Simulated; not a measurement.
# The crystal structure of Ca₃GeN

Ca₃GeN, cubic, space group Pm3̄m (No. 221); a = 4.694 Å. This is the relaxed structure, by LDA.

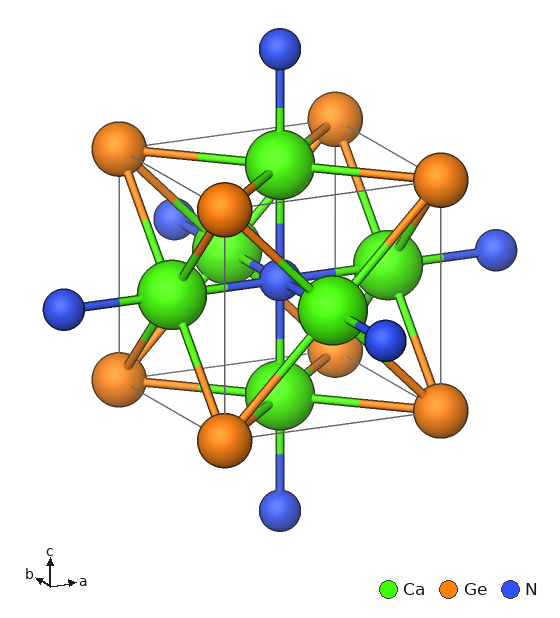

Thin lines mark the conventional cell. Atoms beyond the cell are drawn where they complete the neighbours of those inside.

## Exercises

1. How many Ge or N atoms surround each Ca, and how are they arranged?
2. And seen from N: to which atoms is it bound?

## Answers

1. Four Ge and two N, at the corners of a distorted octahedron, two at 2.35 Å and four at 3.32 Å.
2. To six Ca.

Whether Ca₃GeN takes this structure at room conditions isn't tested here.

Cost of the run (cell relaxation, LDA, Ca3GeN, 5 atoms, k-mesh 8×8×8, cutoff 420 eV): 67 s of wall time on 1 thread of Arm Neoverse N1, shared host.
